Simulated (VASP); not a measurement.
**Single-point calculation of TiSi**

The run: single-point calculation of TiSi (2 atoms in the cell). Method and program: Kohn-Sham DFT of a periodic cell, PBE, VASP PAW PBE potentials, gw, light, no spin polarisation (VASP 6.6.1).

The structure derives from a Materials Project entry.

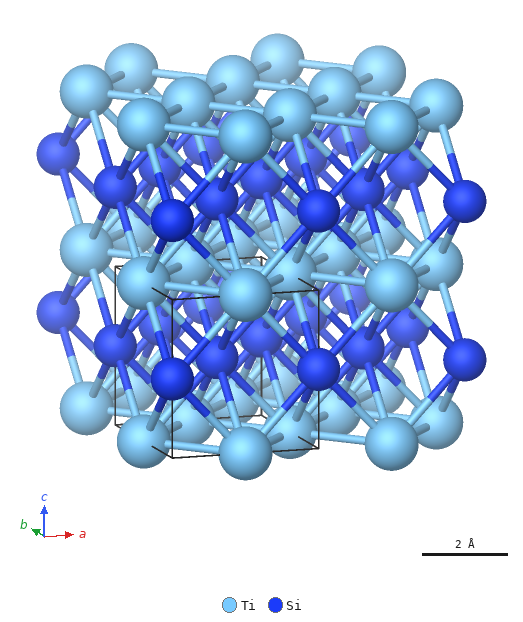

The input geometry (ball-and-stick view of the cell 2 times as large as that of the calculation, set on its symmetry axes, repeated 2 × 2 × 2, seen slightly off an axis).

### Key numbers

- outcome: converged
- space group (tolerance 0.01 Å): Cmmm (65)
- electrons treated: 16
- free energy: −16.4969 eV
- Fermi energy: 9.864 eV
- gap on the k-point mesh: none (metallic)
- pressure: −1.39 GPa
- largest force (length of the vector): under 0.001 eV/Å
- hardware: 1 thread of Intel Xeon (Granite Rapids), 64 GiB of memory available, shared host
- wall time: 18 s
- peak memory: 0.14 GiB

### Remarks

The k-point mesh is coarse for a cell of this size, so the results may not be converged.

### INCAR
```
ALGO = Fast
EDIFF = 1E-6
ENCUT = 500
GGA = PE
ISIF = 2
ISMEAR = 0
LASPH = True
LCHARG = True
LELF = True
LREAL = False
LVHAR = True
LWAVE = False
NBANDS = 15
NELM = 100
PREC = Accurate
SIGMA = 0.02
```

### KPOINTS
```
k-points
0
Gamma
  4 4 3
```

### POSCAR
```
TiSi
1.0
    1.8161780000     -2.1176240000      0.0000000000
    1.8161780000      2.1176240000      0.0000000000
    0.0000000000      0.0000000000      3.8039340000
Ti Si
1 1
Direct
    0.5000000000      0.5000000000      0.0000000000
    0.0000000000      0.0000000000      0.5000000000
```

Launched with:
```bash
cat potpaw_PBE.64/Ti_sv_GW/POTCAR potpaw_PBE.64/Si_GW/POTCAR > POTCAR
mpirun -np 1 vasp_std > vasp.out
```

### OSZICAR
```
N       E                     dE             d eps       ncg     rms          rms(c)
DAV:   1     0.104651751284E+03    0.10465E+03   -0.86809E+03   536   0.112E+03
DAV:   2    -0.140648805998E+02   -0.11872E+03   -0.11182E+03   693   0.455E+02
DAV:   3    -0.199367476842E+02   -0.58719E+01   -0.57765E+01   651   0.959E+01
DAV:   4    -0.200484806213E+02   -0.11173E+00   -0.10176E+00   583   0.109E+01
DAV:   5    -0.200540583704E+02   -0.55777E-02   -0.55758E-02   652   0.265E+00    0.980E+00
RMM:   6    -0.164144033762E+02    0.36397E+01   -0.58982E+00   520   0.500E+01    0.373E+00
RMM:   7    -0.164853087321E+02   -0.70905E-01   -0.37142E+00   639   0.155E+01    0.186E+00
RMM:   8    -0.164783483462E+02    0.69604E-02   -0.42048E-01   655   0.899E+00    0.618E-01
RMM:   9    -0.164933858029E+02   -0.15037E-01   -0.22273E-01   781   0.309E+00    0.455E-01
RMM:  10    -0.164943290014E+02   -0.94320E-03   -0.37501E-02   609   0.368E+00    0.287E-01
RMM:  11    -0.164945494838E+02   -0.22048E-03   -0.26527E-02   712   0.157E+00    0.465E-02
RMM:  12    -0.164953388314E+02   -0.78935E-03   -0.88954E-03   790   0.806E-01    0.387E-02
RMM:  13    -0.164958045960E+02   -0.46576E-03   -0.52154E-03   780   0.524E-01    0.169E-02
RMM:  14    -0.164959720001E+02   -0.16740E-03   -0.19227E-03   773   0.381E-01    0.762E-03
RMM:  15    -0.164961673351E+02   -0.19534E-03   -0.21073E-03   704   0.296E-01    0.381E-03
RMM:  16    -0.164962581613E+02   -0.90826E-04   -0.99880E-04   651   0.261E-01    0.542E-03
RMM:  17    -0.164963748522E+02   -0.11669E-03   -0.12721E-03   581   0.228E-01    0.318E-03
RMM:  18    -0.164964348572E+02   -0.60005E-04   -0.67939E-04   575   0.202E-01    0.303E-03
RMM:  19    -0.164965136588E+02   -0.78802E-04   -0.85734E-04   502   0.188E-01    0.888E-03
RMM:  20    -0.164965568178E+02   -0.43159E-04   -0.49800E-04   461   0.169E-01    0.584E-03
RMM:  21    -0.164966105489E+02   -0.53731E-04   -0.59235E-04   452   0.154E-01    0.547E-03
RMM:  22    -0.164966440412E+02   -0.33492E-04   -0.38155E-04   415   0.143E-01    0.611E-03
RMM:  23    -0.164966826718E+02   -0.38631E-04   -0.42902E-04   389   0.129E-01    0.688E-03
RMM:  24    -0.164967087566E+02   -0.26085E-04   -0.29780E-04   372   0.123E-01    0.672E-03
RMM:  25    -0.164967367857E+02   -0.28029E-04   -0.31293E-04   368   0.112E-01    0.667E-03
RMM:  26    -0.164967575581E+02   -0.20772E-04   -0.23545E-04   365   0.108E-01    0.488E-03
RMM:  27    -0.164967782083E+02   -0.20650E-04   -0.23065E-04   360   0.101E-01    0.472E-03
RMM:  28    -0.164967947458E+02   -0.16538E-04   -0.18795E-04   357   0.955E-02    0.463E-03
RMM:  29    -0.164968102973E+02   -0.15552E-04   -0.17914E-04   346   0.871E-02    0.589E-03
RMM:  30    -0.164968234605E+02   -0.13163E-04   -0.14927E-04   338   0.820E-02    0.534E-03
RMM:  31    -0.164968354045E+02   -0.11944E-04   -0.13649E-04   339   0.773E-02    0.574E-03
RMM:  32    -0.164968457072E+02   -0.10303E-04   -0.11963E-04   337   0.724E-02    0.597E-03
RMM:  33    -0.164968549440E+02   -0.92369E-05   -0.10495E-04   330   0.672E-02    0.587E-03
RMM:  34    -0.164968632641E+02   -0.83201E-05   -0.96290E-05   324   0.652E-02    0.590E-03
RMM:  35    -0.164968704370E+02   -0.71729E-05   -0.82721E-05   323   0.608E-02    0.618E-03
RMM:  36    -0.164968770931E+02   -0.66561E-05   -0.77508E-05   319   0.572E-02    0.627E-03
RMM:  37    -0.164968827432E+02   -0.56501E-05   -0.66709E-05   314   0.550E-02    0.668E-03
RMM:  38    -0.164968880550E+02   -0.53118E-05   -0.62570E-05   300   0.516E-02    0.683E-03
RMM:  39    -0.164968926394E+02   -0.45844E-05   -0.54378E-05   293   0.472E-02    0.708E-03
RMM:  40    -0.164968967723E+02   -0.41329E-05   -0.50336E-05   285   0.449E-02    0.750E-03
RMM:  41    -0.164969005389E+02   -0.37666E-05   -0.44883E-05   292   0.428E-02    0.757E-03
RMM:  42    -0.164969038519E+02   -0.33130E-05   -0.40697E-05   291   0.409E-02    0.785E-03
RMM:  43    -0.164969069352E+02   -0.30833E-05   -0.37697E-05   282   0.372E-02    0.816E-03
RMM:  44    -0.164969096080E+02   -0.26728E-05   -0.32966E-05   264   0.344E-02    0.832E-03
RMM:  45    -0.164969122172E+02   -0.26092E-05   -0.31804E-05   250   0.325E-02    0.846E-03
RMM:  46    -0.164969143541E+02   -0.21369E-05   -0.26855E-05   247   0.314E-02    0.860E-03
RMM:  47    -0.164969165762E+02   -0.22221E-05   -0.27137E-05   233   0.299E-02    0.862E-03
RMM:  48    -0.164969183095E+02   -0.17333E-05   -0.21986E-05   235   0.291E-02    0.867E-03
RMM:  49    -0.164969202731E+02   -0.19635E-05   -0.23454E-05   232   0.278E-02    0.850E-03
RMM:  50    -0.164969217552E+02   -0.14821E-05   -0.18148E-05   264   0.279E-02    0.826E-03
RMM:  51    -0.164969232573E+02   -0.15021E-05   -0.20617E-05   254   0.258E-02    0.898E-03
RMM:  52    -0.164969242181E+02   -0.96075E-06   -0.14892E-05   215   0.255E-02    0.970E-03
RMM:  53    -0.164969255089E+02   -0.12908E-05   -0.17895E-05   251   0.244E-02    0.105E-02
RMM:  54    -0.164969263623E+02   -0.85346E-06   -0.12419E-05   259   0.256E-02    0.110E-02
RMM:  55    -0.164969275809E+02   -0.12186E-05   -0.15767E-05   256   0.237E-02    0.113E-02
RMM:  56    -0.164969282812E+02   -0.70028E-06   -0.10576E-05   257   0.244E-02    0.116E-02
RMM:  57    -0.164969294321E+02   -0.11509E-05   -0.13973E-05   243   0.210E-02    0.109E-02
RMM:  58    -0.164969300401E+02   -0.60796E-06   -0.89302E-06   195   0.209E-02
   1 F= -.16496930E+02 E0= -.16496833E+02  d E =-.194123E-03
```

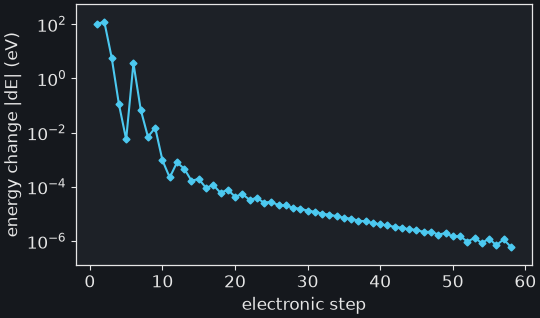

Convergence of the self-consistent field: energy change |dE| against the electronic step. It takes 58 electronic steps. The density is held fixed in the first few steps, and dE rises again when its update begins.

### Parts of OUTCAR
```
EDIFF = 1E-6
   ENCUT = 500
   GGA = PE
   ISIF = 2
   ISMEAR = 0
   LASPH = True
   LREAL = False
   NELM = 100
   PREC = Accurate

 ion  position               nearest neighbor table
   1  0.500  0.500  0.000-   2 2.63   2 2.63   2 2.63   2 2.63   2 2.85   2 2.85   2 2.85   2 2.85

   2  0.000  0.000  0.500-   1 2.63   1 2.63   1 2.63   1 2.63   1 2.85   1 2.85   1 2.85   1 2.85

  LATTYP: Found a base centered orthorhombic cell.
 ALAT       =     3.6323560000
 B/A-ratio  =     1.1659782246
 C/A-ratio  =     1.0472360088

  Lattice vectors:

 A1 = (   1.8161780000,  -2.1176240000,   0.0000000000)
 A2 = (   1.8161780000,   2.1176240000,   0.0000000000)
 A3 = (   0.0000000000,   0.0000000000,   3.8039340000)

Analysis of symmetry for initial positions (statically):
=====================================================================
 Subroutine PRICEL returns:
 Original cell was already a primitive cell.

 Routine SETGRP: Setting up the symmetry group for a
 base centered orthorhombic supercell.

 Subroutine GETGRP returns: Found  8 space group operations
 (whereof  8 operations were pure point group operations)
 out of a pool of  8 trial point group operations.

The static configuration has the point symmetry D_2h.

Analysis of symmetry for dynamics (positions and initial velocities):
=====================================================================
 Subroutine PRICEL returns:
 Original cell was already a primitive cell.

 Routine SETGRP: Setting up the symmetry group for a
 base centered orthorhombic supercell.

 Subroutine GETGRP returns: Found  8 space group operations
 (whereof  8 operations were pure point group operations)
 out of a pool of  8 trial point group operations.

The dynamic configuration has the point symmetry D_2h.

 Subroutine INISYM returns: Found  8 space group operations
 (whereof  8 operations are pure point group operations),
 and found     1 'primitive' translations

----------------------------------------------------------------------------------------

                                     Primitive cell

  volume of cell :      29.2597

  direct lattice vectors                    reciprocal lattice vectors
     1.816178000 -2.117624000  0.000000000     0.275303412 -0.236113682  0.000000000
     1.816178000  2.117624000  0.000000000     0.275303412  0.236113682  0.000000000
     0.000000000  0.000000000  3.803934000     0.000000000  0.000000000  0.262885739

  length of vectors
     2.789773097  2.789773097  3.803934000     0.362686696  0.362686696  0.262885739

  position of ions in fractional coordinates (direct lattice)
     0.500000000  0.500000000  0.000000000
     0.000000000  0.000000000  0.500000000

  ion indices of the primitive-cell ions
   primitive index   ion index
                 1           1
                 2           2

----------------------------------------------------------------------------------------

 KPOINTS: k-points

Automatic generation of k-mesh.
 Grid dimensions read from file:
 generate k-points for:    4    4    3

 Generating k-lattice:

  Cartesian coordinates                     Fractional coordinates (reciprocal lattice)
     0.068825853 -0.059028421  0.000000000     0.250000000  0.000000000  0.000000000
     0.068825853  0.059028421  0.000000000     0.000000000  0.250000000  0.000000000
     0.000000000  0.000000000  0.087628580     0.000000000  0.000000000  0.333333333

  Length of vectors
     0.090671674  0.090671674  0.087628580

  Shift w.r.t. Gamma in fractional coordinates (k-lattice)
     0.000000000  0.000000000  0.000000000

 Subroutine IBZKPT returns following result:
 ===========================================

 Found     14 irreducible k-points:

 Following reciprocal coordinates:
            Coordinates               Weight
  0.000000  0.000000  0.000000      1.000000
  0.250000  0.000000  0.000000      4.000000
  0.500000  0.000000  0.000000      2.000000
  0.250000  0.250000  0.000000      2.000000
  0.500000  0.250000  0.000000      4.000000
 -0.250000  0.250000  0.000000      2.000000
  0.500000  0.500000  0.000000      1.000000
  0.000000  0.000000  0.333333      2.000000
  0.250000  0.000000  0.333333      8.000000
  0.500000  0.000000  0.333333      4.000000
  0.250000  0.250000  0.333333      4.000000
  0.500000  0.250000  0.333333      8.000000
 -0.250000  0.250000  0.333333      4.000000
  0.500000  0.500000  0.333333      2.000000
   k-points           NKPTS =     14   k-points in BZ     NKDIM =     14   number of bands    NBANDS=     15
   number of dos      NEDOS =    301   number of ions     NIONS =      2
   total plane-waves  NPLWV =  11200
   dimension x,y,z NGX =    20 NGY =   20 NGZ =   28
   dimension x,y,z NGXF=    40 NGYF=   40 NGZF=   56
   ions per type =               1   1
   NGX,Y,Z   is equivalent  to a cutoff of  11.92, 11.92, 12.24 a.u.
   NGXF,Y,Z  is equivalent  to a cutoff of  23.84, 23.84, 24.47 a.u.
 SYSTEM =  unknown system
   PREC   = accura    normal or accurate (medium, high low for compatibility)
   ISTART =      0    job   : 0-new  1-cont  2-samecut
   ICHARG =      2    charge: 1-file 2-atom 10-const
   ISPIN  =      1    spin polarized calculation?
   LNONCOLLINEAR =      F non collinear calculations
   LSORBIT =      F    spin-orbit coupling
   LASPH  =      T    aspherical Exc in radial PAW
   ENCUT  =  500.0 eV  36.75 Ry    6.06 a.u.   5.09  5.09  6.94*2*pi/ulx,y,z
   NELM   =    100;   NELMIN=  2; NELMDL= -5     # of ELM steps
   EDIFF  = 0.1E-05   stopping-criterion for ELM
   LREAL  =      F    real-space projection
   EDIFFG = 0.1E-04   stopping-criterion for IOM
   NSW    =      0    number of steps for IOM
   IBRION =     -1    ionic relax: 0-MD 1-quasi-New 2-CG
   NFREE  =      0    steps in history (QN), initial steepest desc. (CG)
   ISIF   =      2    stress and relaxation
   ISYM   =      2    0-nonsym 1-usesym 2-fastsym
   POTIM  = 0.5000    time-step for ionic-motion
   TEBEG  =    0.0;   TEEND  =   0.0 temperature during run
   PSTRESS=    0.0 pullay stress
   NELECT =      16.0000    total number of electrons
   NUPDOWN=      -1.0000    fix difference up-down
   EMIN   =  10.00;   EMAX   =-10.00  energy-range for DOS
   EFERMI =   0.00;   METHOD = LEGACY
   ISMEAR =     0;   SIGMA  =   0.02  broadening in eV -4-tet -1-fermi 0-gaus
   EFERMI_NEDOS =   21; number of points for ismear=-14 and -15
   IALGO  =     68    algorithm
   IMIX   =      4    mixing-type and parameters
     AMIX     =   0.40;   BMIX     =  1.00
     AMIX_MAG =   1.60;   BMIX_MAG =  1.00
  volume/ion in A,a.u.               =      14.63        98.73
  Fermi-wavevector in a.u.,A,eV,Ry     =   1.338725  2.529824 24.384157  1.792185
  Thomas-Fermi vector in A             =   2.467173
   LORBIT       =      0    0 simple, 1 ext, 2 COOP (PROOUT), +10 PAW based schemes
   GGA     = PE    functional components
   LHFCALC =     F    Hartree Fock is set to
   AEXX    =    0.0000 exact exchange contribution
   IVDW    =     0    specifies the selected vdW correction
   LEPSILON=     F    determine dielectric tensor
   LRPA    =     F    only Hartree local field effects (RPA)
 non-spin polarized calculation
 RMM-DIIS sequential band-by-band and
 Gauss-broadening in eV      SIGMA  =   0.02
  energy-cutoff  :      500.00
  volume of cell :       29.26
 maximum number of plane-waves:       758
   NGX = 11   NGY = 11   NGZ = 13

 number of electron      15.9999998 magnetization

 Free energy of the ion-electron system (eV)
  ---------------------------------------------------
  ext. energy  EPLUGINS =         0.00000000
  ---------------------------------------------------
  free energy    TOTEN  =       -16.49693004 eV

  energy without entropy =      -16.49673592  energy(sigma->0) =      -16.49683298

 E-fermi :   9.8637     XC(G=0): -11.7365     alpha+bet :-18.4068

 val. band max:        9.8295156509   @ k =   0.5000   0.2500   0.3333
 cond. band min:       9.8941363149   @ k =   0.2500   0.2500   0.3333
 fundamental gap:      0.0646206640
 Fermi energy:         9.8636915590

 k-point     1 :       0.0000    0.0000    0.0000
  band No.  band energies     occupation
      1     -46.9162      2.00000
      2     -23.3328      2.00000
      3     -22.8859      2.00000
      4     -22.8287      2.00000
      5      -1.8691      2.00000
      6       7.4117      2.00000
      7       8.1703      2.00000
      8       8.6731      2.00000
      9      11.4623      0.00000
     10      12.1019      0.00000
     11      12.6921      0.00000
     12      15.0115      0.00000
     13      15.8331      0.00000
     14      16.1656      0.00000
     15      18.2999      0.00000

 k-point     2 :       0.2500    0.0000    0.0000
  band No.  band energies     occupation
      1     -46.8815      2.00000
      2     -23.2974      2.00000
      3     -23.1387      2.00000
      4     -22.8378      2.00000
      5      -0.6425      2.00000
      6       7.4607      2.00000
      7       7.5132      2.00000
      8       8.3967      2.00000
      9      11.8348      0.00000
     10      11.9807      0.00000
     11      12.2076      0.00000
     12      12.8517      0.00000
     13      15.9564      0.00000
     14      16.6198      0.00000
     15      20.3737      0.00000

 k-point     3 :       0.5000    0.0000    0.0000
  band No.  band energies     occupation
      1     -46.8464      2.00000
      2     -23.4089      2.00000
      3     -23.2617      2.00000
      4     -22.8199      2.00000
      5       2.2149      2.00000
      6       3.5290      2.00000
      7       6.9734      2.00000
      8       8.9597      2.00000
      9      11.4656      0.00000
     10      12.1075      0.00000
     11      14.0131      0.00000
     12      14.6210      0.00000
     13      15.0912      0.00000
     14      16.8542      0.00000
     15      18.4911      0.00000

 k-point     4 :       0.2500    0.2500    0.0000
  band No.  band energies     occupation
      1     -46.8468      2.00000
      2     -23.2625      2.00000
      3     -23.1244      2.00000
      4     -23.1069      2.00000
      5       0.8500      2.00000
      6       7.4796      2.00000
      7       7.5969      2.00000
      8       7.6231      2.00000
      9      10.4230      0.00000
     10      11.7075      0.00000
     11      12.3806      0.00000
     12      12.7029      0.00000
     13      15.3110      0.00000
     14      16.6641      0.00000
     15      19.5840      0.00000

 k-point     5 :       0.5000    0.2500    0.0000
  band No.  band energies     occupation
      1     -46.8145      2.00000
      2     -23.3678      2.00000
      3     -23.2317      2.00000
      4     -23.0715      2.00000
      5       2.7991      2.00000
      6       4.8720      2.00000
      7       7.8246      2.00000
      8       8.7133      2.00000
      9      10.2340      0.00000
     10      10.3505      0.00000
     11      13.1332      0.00000
     12      14.5815      0.00000
     13      15.1441      0.00000
     14      17.2019      0.00000
     15      18.1408      0.00000

 [... the levels of 8 k-points are left out ...]

 k-point    14 :       0.5000    0.5000    0.3333
  band No.  band energies     occupation
      1     -46.7814      2.00000
      2     -23.3778      2.00000
      3     -23.2579      2.00000
      4     -23.2209      2.00000
      5       5.0597      2.00000
      6       5.2127      2.00000
      7       6.7384      2.00000
      8       7.9709      2.00000
      9      10.6533      0.00000
     10      11.1370      0.00000
     11      12.7283      0.00000
     12      13.9298      0.00000
     13      14.1898      0.00000
     14      15.3224      0.00000
     15      16.1778      0.00000

------------------------ aborting loop because EDIFF is reached ----------------------------------------

  FORCE on cell =-STRESS in cart. coord.  units (eV):
  Direction    XX          YY          ZZ          XY          YZ          ZX
  --------------------------------------------------------------------------------------
  -------------------------------------------------------------------------------------
  Total        0.8417858     -1.2799969     -0.3215798      0.0000000      0.0000000      0.0000000
  in kB       46.0937419    -70.0889044    -17.6087717      0.0000000      0.0000000      0.0000000
  external PRESSURE =     -13.8679781 kB  Pullay stress =       0.0000000 kB

 VOLUME and BASIS-vectors are now :
 -----------------------------------------------------------------------------
  energy-cutoff  :      500.00
  volume of cell :       29.26
      direct lattice vectors                 reciprocal lattice vectors
     1.816178000 -2.117624000  0.000000000     0.275303412 -0.236113682  0.000000000
     1.816178000  2.117624000  0.000000000     0.275303412  0.236113682  0.000000000
     0.000000000  0.000000000  3.803934000     0.000000000  0.000000000  0.262885739

 POSITION                                       TOTAL-FORCE (eV/Angst)
 -----------------------------------------------------------------------------------
      1.81618      0.00000      0.00000        -0.000000      0.000000      0.000000
      0.00000      0.00000      1.90197         0.000000      0.000000      0.000000
 -----------------------------------------------------------------------------------
    total drift:                                0.000000      0.000000     -0.000000

  FREE ENERGIE OF THE ION-ELECTRON SYSTEM (eV)
  ---------------------------------------------------
  free  energy   TOTEN  =       -16.4969300401 eV

  energy  without entropy=      -16.4967359168  energy(sigma->0) =      -16.49683298
```

### CONTCAR
```
TiSi
   1.00000000000000
     1.8161780000000001   -2.1176240000000002    0.0000000000000000
     1.8161780000000001    2.1176240000000002    0.0000000000000000
     0.0000000000000000    0.0000000000000000    3.8039339999999999
  Ti              Si
     1     1
Direct
     0.5000000000000000    0.5000000000000000    0.0000000000000000
     0.0000000000000000    0.0000000000000000    0.5000000000000000

  0.00000000E+00  0.00000000E+00  0.00000000E+00
  0.00000000E+00  0.00000000E+00  0.00000000E+00
```
